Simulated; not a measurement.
**A series of single points on Al$_{2}$O$_{3}$**

System: Al$_{2}$O$_{3}$ (Cm, 5 atoms in the cell).
Method: DFT LDA, scalar-relativistic, plane waves, PAW, no spin polarisation.

The 6 runs differ only in the geometry, by a shift of atoms along one path in a fixed cell. The shift s is measured from run 4: Al1 moves along the Cartesian direction (−0.87, −0.50, 0.00), and Al2, O3, O4 and O5 with it in fixed proportion. The structure derives from a Materials Project entry.

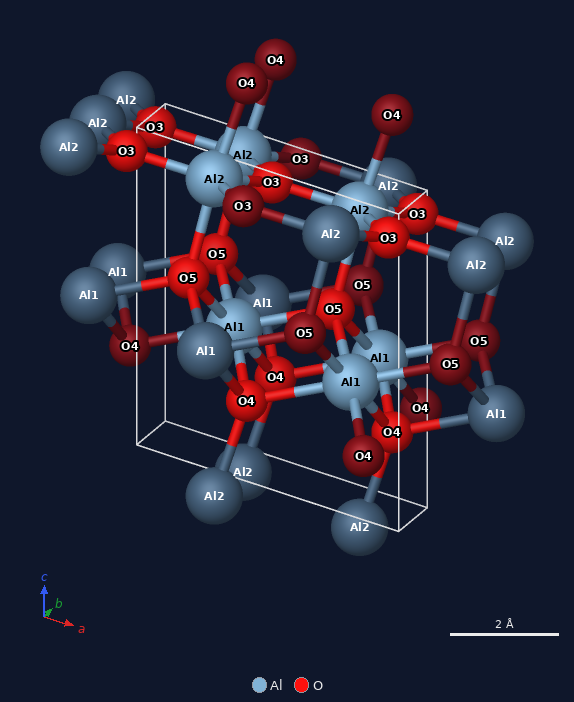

Figure 1. The structure of run 4 (ball-and-stick view of the cell 2 times as large as that of the calculation, set on its symmetry axes, seen slightly off an axis; neighbours outside the cell are drawn fainter; atoms are numbered from 1 in the order of the input).

## Input of run 4
```yaml
crystal:
  lattice:
    - [1.4941662792, 0.8626573035, 5.717701094]
    - [-1.4941662792, 0.8626573035, 5.717701094]
    - [0.0, -1.725314607, 5.717701094]
  atoms:
    - { symbol: Al, position: [0.7847221001, 0.818165276, 0.818165276] }
    - { symbol: Al, position: [0.3267579545, 0.2966077081, 0.2966077081] }
    - { symbol: O, position: [0.9907238156, 0.9624233105, 0.9624233105] }
    - { symbol: O, position: [0.4116060244, 0.421041189, 0.421041189] }
    - { symbol: O, position: [0.1846960432, 0.1980080176, 0.1980080176] }
basis:
  ecutwfc: 520.0
kpoints:
  mp_grid: { grid: [9, 9, 9] }
hamiltonian:
  xc: lda
scf:
  occupations: { method: gaussian, width: 0.05 }
output:
  forces: true
  stress: true
  eigenvalues: true
```

Command:
```bash
dft run input.yaml --threads 1 --pin off --max-ram 2048MiB --backend cpu --events-out ev --progress --plain --runs-dir out
```

Lattice vectors (Å) and fractional positions of run 4:
```
   1.494166    0.862657    5.717701
  -1.494166    0.862657    5.717701
   0.000000   -1.725315    5.717701
Al  0.784722  0.818165  0.818165
Al  0.326758  0.296608  0.296608
O   0.990724  0.962423  0.962423
O   0.411606  0.421041  0.421041
O   0.184696  0.198008  0.198008
```

Run 5 differs from it as follows:
```diff
-    - { symbol: Al, position: [0.7847221001, 0.818165276, 0.818165276] }
-    - { symbol: Al, position: [0.3267579545, 0.2966077081, 0.2966077081] }
-    - { symbol: O, position: [0.9907238156, 0.9624233105, 0.9624233105] }
-    - { symbol: O, position: [0.4116060244, 0.421041189, 0.421041189] }
-    - { symbol: O, position: [0.1846960432, 0.1980080176, 0.1980080176] }
+    - { symbol: Al, position: [0.7624652897, 0.8292936812, 0.8292936812] }
+    - { symbol: Al, position: [0.3468232831, 0.2865750437, 0.2865750437] }
+    - { symbol: O, position: [1.0095581206, 0.953006158, 0.953006158] }
+    - { symbol: O, position: [0.405326816, 0.4241807931, 0.4241807931] }
+    - { symbol: O, position: [0.1758367743, 0.202437652, 0.202437652] }
```

## Results, with one run withheld

| run | shift s of Al1 (Å) | free energy per atom, from the lowest run given (meV) | pressure (GPa) | gap on the mesh (eV) | force along the path (eV/Å) |
| --- | --- | --- | --- | --- | --- |
| 1 | −0.2307 | 35.59 | 1.16 | 4.23 | 2.353 |
| 2 | −0.1730 | 13.22 | 0.50 | 4.30 | 1.529 |
| 3 | −0.1154 | 0.16 | 0.12 | 4.35 | 0.746 |
| 4 | 0.0000 | 0.00 | 0.12 | 4.35 | −0.705 |
| 5 | 0.0576 | ? | ? | ? | ? |
| 6 | 0.1153 | 31.34 | 1.01 | 4.25 | −1.984 |

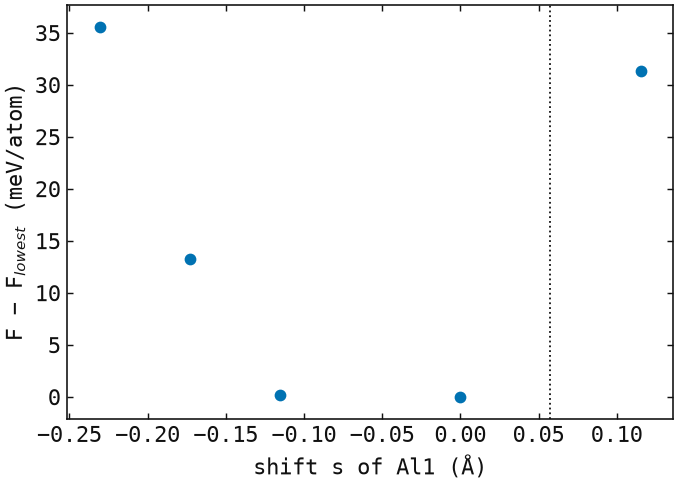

Figure 2. Free energy per atom of the runs given; the dotted line marks run 5.

What should run 5 give?

A cubic polynomial in the coordinate, fitted to the 5 runs given, misses them by under 0.01 meV per atom. With x = s + 0.0808, it reads F = −3.4225 − 58.678 x + 1283.4 x² − 409.15 x³ (meV per atom). At run 5 it gives 11.95 meV per atom, and the run itself gives 11.97. The slope of the fit gives a force −dF/ds of −1.365 eV/Å along the path (summed over the atoms that move), and the printed forces give −1.366 eV/Å. The fit has its minimum at s = −0.0577 Å. The gap on the mesh lies between 4.23 eV (run 1) and 4.35 eV (run 4); run 5 has 4.31 eV. These are gaps of this functional on this mesh, which can miss the band edges; they aren't the measured gap.

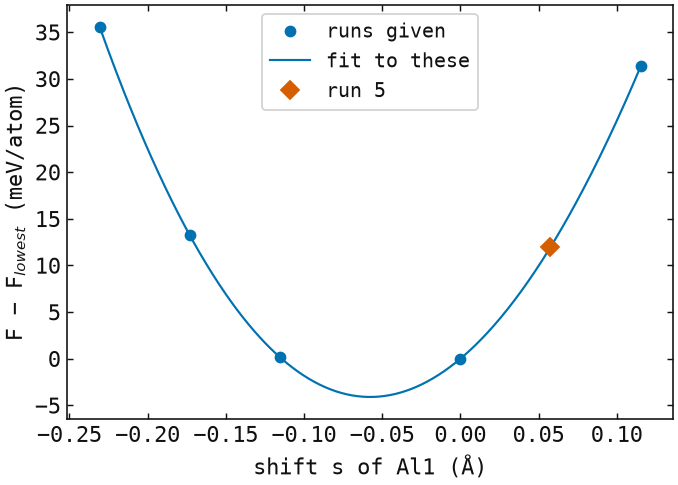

Figure 3. The fit and the withheld run.

## Output, shortened to warnings, some set-up lines, iterations and results (run 5)
```
Basis set: ecut = 520 eV, 1221 PW (Γ), FFT grids on a1−a3, a2−a3, a3
Symmetry: 2 space group operations
k-points: 205 of 729 (time reversal used)
Initial density: superposition of atomic densities (neutral atoms: chi_scale 0, normalization atom), corrected by the library's trained network
[...]
SCF iter   1: F=—  HF=-2699.323107 eV  |F-HF|=—  |Δ(HF+E_count)|=         —  Δρ=1.52e-2  dr2=9.06e-2  ethr=1.77e-3  ⟨swp⟩=5.9  Hψ=20319  notcnv=0
SCF iter   2: F=—  HF=-2699.296552 eV  |F-HF|=—  |Δ(HF+E_count)|=   2.66e-2  Δρ=3.32e-3  dr2=2.91e-3  ethr=3.77e-4  ⟨swp⟩=3.0  Hψ=7903  notcnv=0  defer=205
SCF iter   3: F=—  HF=-2699.295499 eV  |F-HF|=—  |Δ(HF+E_count)|=   1.05e-3  Δρ=1.19e-3  dr2=2.86e-4  ethr=1.21e-5  ⟨swp⟩=2.0  Hψ=5119  notcnv=0
SCF iter   4: F=—  HF=-2699.295379 eV  |F-HF|=—  |Δ(HF+E_count)|=   1.20e-4  Δρ=6.99e-5  dr2=2.00e-6  ethr=1.19e-6  ⟨swp⟩=2.0  Hψ=5169  notcnv=0
SCF iter   5: F=—  HF=-2699.295379 eV  |F-HF|=—  |Δ(HF+E_count)|=   5.88e-7  Δρ=1.71e-5  dr2=5.73e-8  ethr=8.34e-9  ⟨swp⟩=2.0  Hψ=5009  notcnv=0
SCF iter   6: F=-2699.295379 eV  HF=-2699.295379 eV  |F-HF|=4.97e-9  |Δ(HF+E_count)|=   7.33e-9  Δρ=5.25e-6  dr2=6.87e-9  ethr=2.39e-10  ⟨swp⟩=2.1  Hψ=11921  notcnv=0
SCF 1 converged in 6 iterations: F = -2699.295379 eV  dr2 = 6.87e-9
SCF converged after 6 iterations
Free energy (F): -2699.295379 eV
Harris-Foulkes:  -2699.295379 eV  (|F-HF|=4.97e-9)
Internal energy: -2699.295379 eV  (E = F + TS)
E sigma→0 (E₀):  -2699.295379 eV
Fermi energy:    9.913300 eV
--- Per-component energies (eV) ---
  E_band       = 17.087837
  E_kinetic    = 587.307296
  E_local      = -1025.611550  (includes V_loc(G=0)·N_el)
  E_nonlocal   = 170.800600
  E_hartree    = 375.574960
  E_xc         = -301.418679
  E_vxc        = -345.146954  (∫ρ·V_xc dr)
  E_paw        = -1330.720973  (= ΣΔE_a)
  E_vpaw       = -121.413540  (= ΣTr[D̂ρ^β])
  E_aug_tail   = 0.002388  (compensation charges beyond the density's cutoff)
  E_ewald      = -1175.631619
  E_core_change = 0.402198  (= ΣΔE_core)
  E_smearing   = -0.000000  (= −TS)
  E_closure    = 0.000000  (closes the sum)
  Σ components = -2699.295379   (vs F -2699.295379, Δ=0.00e0)
--- Forces (eV/Å), atoms counted from 1 ---
  atom   1  Al     0.52276333     0.30181755    -0.01234965
  atom   2  Al    -0.48247751    -0.27855852     0.01630625
  atom   3  O     -0.20402409    -0.11779336     0.01026207
  atom   4  O      0.11113221     0.06416221    -0.04798192
  atom   5  O      0.05260383     0.03037083     0.03375469
  max |Σ_I F_I| component: 8.58e-6 eV/Å
--- Stress (GPa, compression-positive) ---
       -0.910517      -2.015115      -0.970213
       -2.015115       1.416337      -0.560153
       -0.970213      -0.560153       0.866192
  P = ⅓ Tr σ = 0.4573 GPa (4.573 kbar)
```

Time and hardware: 6 timed runs behind this (LDA single point; inputs of 5 atoms) took 7.9 to 8.5 s of wall time each (median 8.2 s), on one thread of Intel Xeon 6975P-C (Granite Rapids). The hosts were shared with other jobs. The program was a development build.
